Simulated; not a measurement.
# Br_S (+1) in a 54-atom cell of ZnS (F-43m), part 2 of 2

Wanted: the geometry of Br_S at charge +1 in ZnS (F-43m), and the states that it brings. We take a cell of 54 host atoms with 1 S taken out and 1 Br put in.

Plane-wave PAW DFT, r2SCAN; relaxation and single points of a defect supercell at fixed charge in a uniform background.

So far: The starting structure; Relaxation, r2SCAN.

### Step 3. Single point on the relaxed structure

Level of this step: plane-wave PAW DFT, r2SCAN; single point of a charged defect supercell on the structure relaxed with r2SCAN; PAW set soft_1.

The relaxed structure is kept and the sampling changed to a 2×2×2 shifted mesh. This run also reports how far each state near the gap is spread.

The sampling is now a 2×2×2 shifted mesh.

File qp1.point/input.yaml:

```yaml
crystal:
  checkpoint: "../qp1.relax.run"
  host: checkpoint
total_charge: 1
basis:
  ecutwfc: 500
  xc_grid: 2
hamiltonian:
  xc: r2scan
  pseudopotentials: { kind: paw, paw: { folder: soft_1 } }
kpoints:
  mp_grid: { grid: [2, 2, 2], shift: [0.5, 0.5, 0.5] }
scf:
  occupations: { method: fermi_dirac, width: 0.01 }
  max_iter: 60
output:
  forces: true
  eigenvalues: true
  charged_corrections:
    epsilon: 6.09
    static_epsilon: 9.21
    defect_position: [0.25, 0.583333, 0.583333]
  eigenstates: { localisation: true }
  populations: true
  band_densities: [{ bands: [v1, v1] }, { bands: [c1, c1] }]
  write_density: true
  write_potential: true
  volumetric_format: npy
checkpoint:
  read: "../qp1.relax.run"
  write: "../qp1.point.run"
  compress: false
  write_wavefunctions: false
  write_every: 100000
```

Launch:

```
> dft run input.yaml --threads 4 --pin off --max-ram 15073MiB --backend cpu --events-out ev --progress --plain --runs-dir out
```

Numbers of over 12 decimals in the logs are rounded to 6 here.

Output:

```text
[...]
crystal.checkpoint: the structure is that of <dir>, a `relax` run, at its step 5: its result, under r2scan at a charge of 1 e; 54 atoms read, 0 with a starting moment; crystal.structure_sha256 for this input is
[...]
Crystal: 54 atoms, lattice volume = 1057.178 Å³
Basis set: ecut = 500 eV, 26813 PW (Γ), exchange–correlation on 180×180×180 points (8 copies of the dense FFT grid, shifted against one another)
Bands: 297, of which v1, the nominal top of the filled ones, is band 243 counted from 1 (242 counted from 0)
Symmetry: 1 space group operations
[...]
k-points: 4 of 8 (time reversal used)
[...]
Stability of the state it starts from, as read at its close in the unpolarized treatment: not read negative (Ritz values of 1 − χ₀K, real part plus size of imaginary part, from 1.1 to 1.9, by its mixing steps under no symmetry)
[...]
SCF iter   7: F=-116196.678459 eV  HF=-116196.678459 eV  |F-HF|=1.87e-8  |Δ(HF+E_count)|=   6.35e-7  Δρ=2.75e-6  dr2=6.46e-8  dr2_τ=5.16e-9  ethr=2.06e-11  ⟨swp⟩=17.0  Hψ=12643  notcnv=0
SCF 1 converged in 7 iterations: F = -116196.678459 eV  dr2 = 6.46e-8
[...]
SCF converged after 7 iterations
Free energy (F): -116196.678459 eV
[...]
Internal energy: -116196.678459 eV  (E = F + TS)
E sigma→0 (E₀):  -116196.678459 eV
Fermi energy:    7.154687 eV
[...]
--- Forces (eV/Å), atoms counted from 1 ---
  atom   1  Zn     0.02288067     0.02778940     0.02813251
  atom   2  S     -0.02702803    -0.02586614    -0.02839925
  [... 5 atoms left out ...]
  atom   8  S     -0.01685936    -0.01750412    -0.02610845
  [... 1 atom left out ...]
  atom  10  Br    -0.03194651    -0.03248087    -0.04693967
  [... 3 atoms left out ...]
  atom  14  S     -0.00690822    -0.03330320    -0.03119359
  [... 1 atom left out ...]
  atom  16  S     -0.01874634    -0.04609773    -0.01768954
  atom  17  Zn     0.00803408     0.03211306     0.03549400
  [... 11 atoms left out ...]
  atom  29  Zn     0.03048855     0.01174488     0.03002897
  [... 3 atoms left out ...]
  atom  33  Zn     0.01730619     0.02192644     0.02469878
  [... 1 atom left out ...]
  atom  35  Zn     0.01779860     0.01633448     0.01528277
  [... 10 atoms left out ...]
  atom  46  S     -0.02510609    -0.02341659    -0.02127722
  [... 5 atoms left out ...]
  atom  52  S     -0.03046076    -0.03746835    -0.00740463
  [... 2 atoms left out ...]
  max |Σ_I F_I| component: 8.06e-4 eV/Å
--- Charged-cell corrections in eV (Makov–Payne, q = +1.000 e, ε = 6.090 of the electrons, 9.210 with the ions) ---
[...]
E_corr1          = +0.335193  (monopole, q²α_M/2εL)
  F Makov-Payne    = n/a  (the rows are of the electrons' constant alone; dft place-levels tells what screens the charge)
[...]
--- Band table (eV) ---
[...]
[... further k-points left out ...]
--- Löwdin populations: 54 sites ---
  site symbol       q [e]
     0     Zn     10.6708
     1      S      7.1262
  [... 5 atoms left out ...]
     7      S      7.1210
  [... 1 atom left out ...]
     9     Br      7.6034
  [... 3 atoms left out ...]
    13      S      7.1209
  [... 1 atom left out ...]
    15      S      7.1213
    16     Zn     10.6846
  [... 11 atoms left out ...]
    28     Zn     10.6845
  [... 3 atoms left out ...]
    32     Zn     10.6840
  [... 1 atom left out ...]
    34     Zn     10.6829
  [... 10 atoms left out ...]
    45      S      7.1209
  [... 5 atoms left out ...]
    51      S      7.1208
  [... 2 atoms left out ...]
  spilling = 0.010333 (of n_electrons = 486.000000)
--- Band densities, each state counted as filled ---
  window                                       electrons  max residual (eV)  cut levels
  bands: [v1, v1]                               2.000000             3.1e-9           1
  bands: [c1, c1]                               2.000000             1.8e-4           0
```

Run time: 3.9 min. Hardware: 4 threads of Arm Neoverse V1, shared host; peak memory 7.1 GiB; 14 min of CPU time.

Under r2SCAN at a 2×2×2 shifted mesh the largest force component on this structure is 0.05 eV/Å.

States next to the filling edge at the first k-point, on the run's own zero (eigenstates.tsv). The participation number counts the atoms that a state is spread over, of 54; bands count from 0.

```tsv
spin	band	energy (eV)	occupation	participation	largest share on	share
both	237	4.942	2.00	38.1	S48	0.04
both	238	5.062	2.00	40.1	S36	0.04
both	239	5.133	2.00	41.7	S36	0.04
both	240	5.133	2.00	41.7	S36	0.04
both	241	5.551	2.00	38.9	S42	0.04
both	242	5.552	2.00	38.9	S34	0.04
both	243	8.751	0.00	52.4	Zn35	0.03
both	244	9.461	0.00	43.9	Zn35	0.04
both	245	9.638	0.00	49.8	Zn35	0.04
both	246	9.677	0.00	42.9	Zn17	0.04
both	247	9.827	0.00	42.6	Zn17	0.05
```

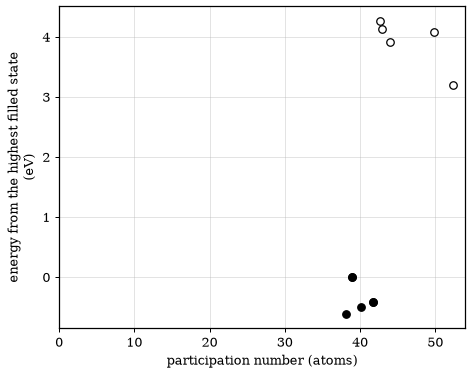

States next to the filling edge at the first k-point: energy against spread. Filled marks are occupied, open marks empty.

Under r2SCAN at the first k-point of a 2×2×2 shifted mesh, the highest filled state is spread over 39 of 54 atoms, and the lowest empty one, 3.20 eV above it, is spread over 52 of 54 atoms.

Valence electrons by atom (Löwdin), nearest atoms first, with the excess over far atoms of the same element, which can also hold differences between inequivalent host sites (the log counts sites from 0):

```tsv
atom	distance from the centre (Å)	electrons	excess
Br10	0.02	7.603	-
Zn35	2.61	10.683	0.011
Zn33	2.61	10.684	0.012
Zn17	2.62	10.685	0.012
Zn29	2.63	10.684	0.012
S52	3.82	7.121	-0.005
S14	3.82	7.121	-0.005
S46	3.83	7.121	-0.005
```

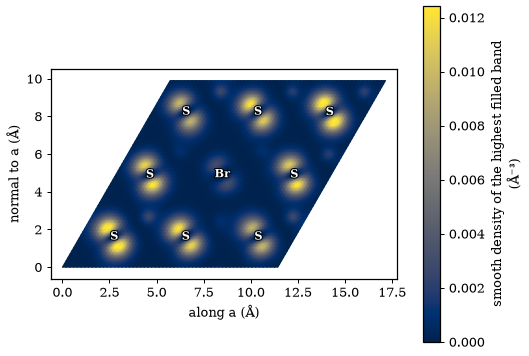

Smooth density of the highest filled band in the ac plane at fractional y = 0.583, through the centre, with atoms of S and Br within 0.45 Å of it.

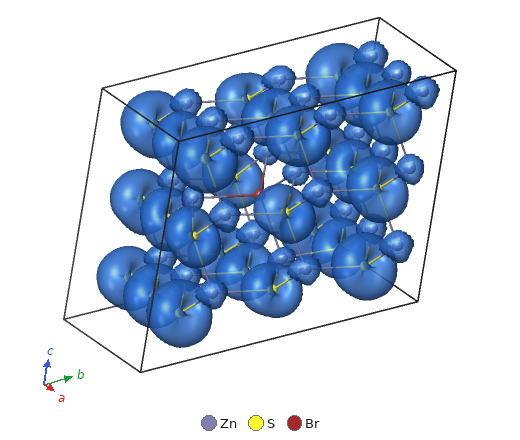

Surface of smooth density of the highest filled band = 0.0038 Å⁻³, which holds about 70 % of the integral of its size.

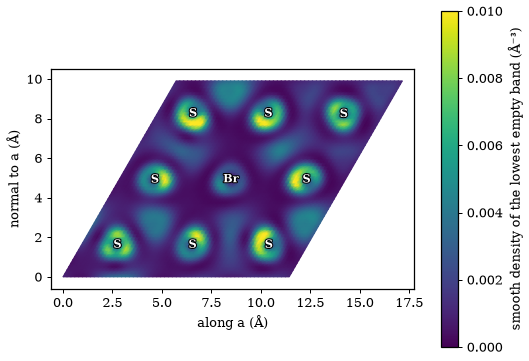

Smooth density of the lowest empty band in the ac plane at fractional y = 0.583, through the centre, with atoms of S and Br within 0.45 Å of it.

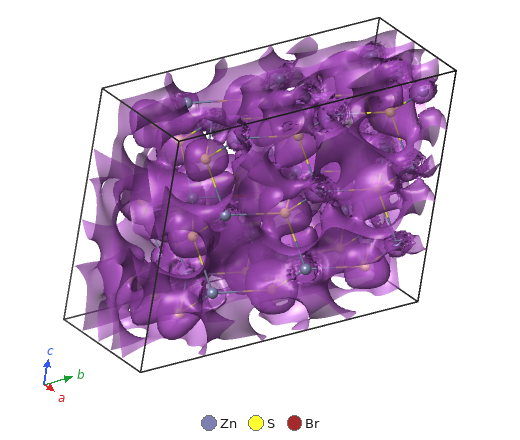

Surface of smooth density of the lowest empty band = 0.0018 Å⁻³, which holds about 70 % of the integral of its size.

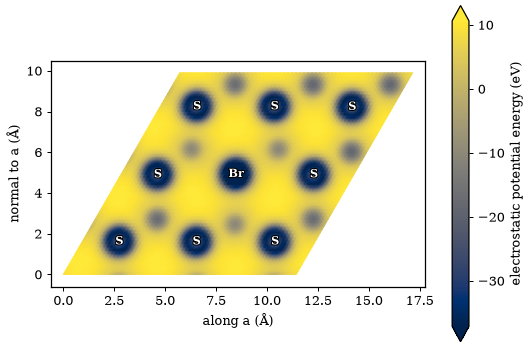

Electrostatic potential energy in the ac plane at fractional y = 0.583, through the centre, with atoms of S and Br within 0.45 Å of it. With pseudopotentials it is smooth inside the atoms' cores, unlike the true potential.

From the caveats of place-levels on the r2SCAN run of this state at a 2×2×2 shifted mesh, each cut to its opening words:

- charge +1: it parts from the run at its places by a charge that spreads by about 3.2 Å along one vector (1.6 Å or more is wide), by its potential at epsilon 6.09, taken [...]

### Step 4. Outcome

```json
{
  "charge": "+1",
  "total moment": "none, the run has no spin polarisation",
  "energy gained in the first finished relaxation of this state as set up": "1.61 eV, from the randomly displaced start",
  "largest displacement from the ideal sites": "0.29 Å",
  "neighbours of Br10": "Zn 2.60, Zn 2.62, Zn 2.63, Zn 2.63, S 3.82, S 3.82, S 3.82, S 3.83, S 3.83, S 3.83, S 3.83, S 3.83, S 3.83, S 3.84 Å",
  "move of Br10 off its site": "0.01 Å",
  "highest filled state at the first k-point": "spread over 39 of 54 atoms",
  "lowest empty state at the first k-point": "3.20 eV above it, spread over 52 of 54 atoms"
}
```

What this shows: At charge +1 the cell relaxes by 1.61 eV from its start (a figure that depends in part on that start) in its first finished relaxation; after the last one (r2SCAN) atoms stand up to 0.29 Å from the ideal sites; at the first k-point the highest filled state is spread over 39 of 54 atoms and the lowest empty one lies 3.20 eV above it. place-levels (r2SCAN) holds charge +1 at 0 μB, and puts (+1/0) at 2.70 eV (with band filling) above the valence top, with a gap of 2.70 eV. The energy fell by 1.614 eV from the randomly displaced start; against the sites as typed, Zn17 ends farthest off, by 0.29 Å, once the mean shift is taken out. Against a neutral run at the same places, place-levels reads the difference in charge as wide (3.23 Å where it is widest against the cell, wide from 1.62 Å); the carrier so read can be that of either run. What this leaves open: r2SCAN makes the gap too small and tends to spread out bound carriers.

[Logs are printed without paths, hosts, clocks, repeated set-up lines and the standing remarks that a program may print on its own settings, such as how far it seeks lower states.]

[Hosts, paths, dates, database ids (printed as entryN), source tags and the programs' standing remarks are cut or masked in the printed files.]

[A defect's name tells the site on which it was built; relaxed atoms can leave that site.]

[For some hosts the program warned that the k-mesh of the response run may be too coarse for force constants and the static dielectric constant; such warnings are not shown here.]
